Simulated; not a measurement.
# The crystal structure of Cu₃Pt

Cu₃Pt in the cubic space group Pm3̄m, with a = 3.671 Å. This is the relaxed structure, by PBE with D3(BJ) dispersion.

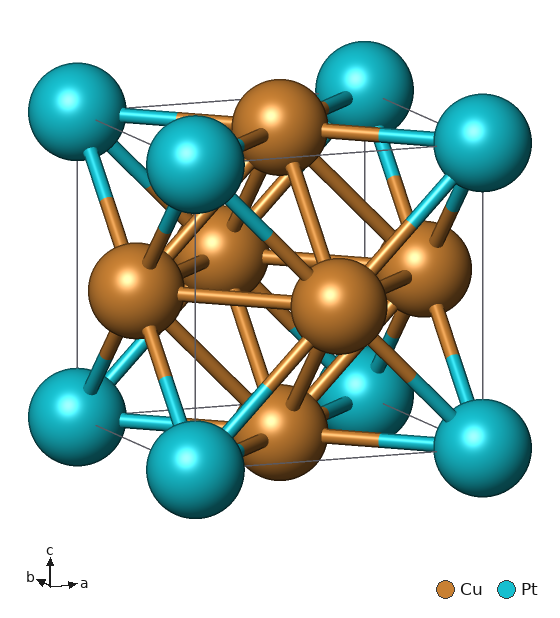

The frame is the conventional cell.

Each Cu has eight Cu and four Pt neighbours, 2.60 Å away, at the corners of a regular cuboctahedron. Around each Pt lie twelve Cu, at the corners of a regular cuboctahedron, 2.60 Å away.

The conventional cell holds 1 formula unit in 49.5 Å³, which makes a density of 12.95 g/cm³.

Measured cost: 14 s on 4 threads of Arm Neoverse V2, shared host (cell relaxation, PBE+D3(BJ), Cu3Pt, 4 atoms, k-mesh 10×10×10, cutoff 420 eV).
